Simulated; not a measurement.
# Hf on the Mg site in MgO: how the atoms around it move

Hf on the Mg site in MgO, a crystal with space group Fm3̄m: neutral, in a supercell of 54 atoms. The atoms were relaxed with r²SCAN.

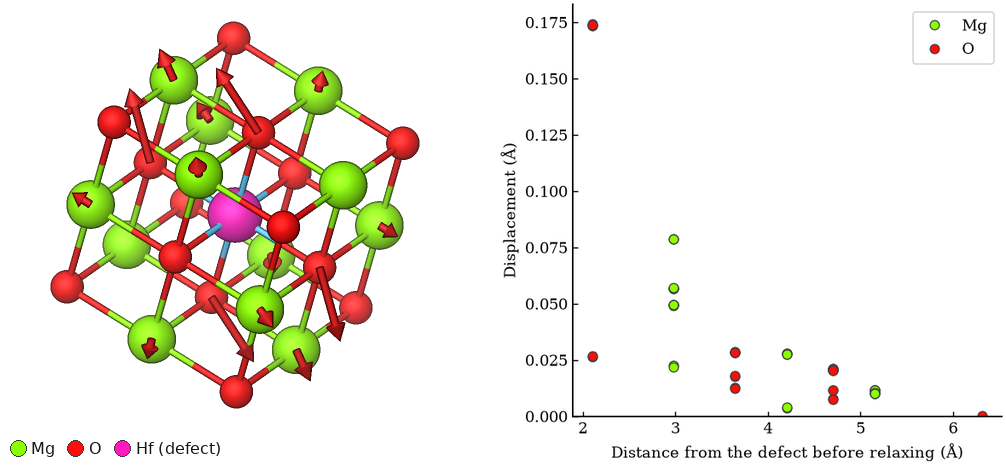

Left: the surroundings of the defect before relaxing, with arrows 9 times as long as the displacements. Right: how far each other atom moves.

The nearest neighbours of the Hf atom are six O. Their distance from it grows from 2.10 to 2.17 Å on average. They don't all do so alike: afterwards they lie between 2.09 and 2.21 Å away. The largest displacement of another atom is 0.17 Å; beyond 4.5 Å, half the shortest distance between a defect and its periodic image, no atom moves by more than 0.03 Å.

Measured cost: 3.6 min on 4 threads of Intel Xeon Platinum 8175M at 2.50GHz (Skylake/Cascade Lake), shared host (relaxation of atoms, r2SCAN, HfMg26O27, 54 atoms, k-mesh 1×1×1, cutoff 500 eV).
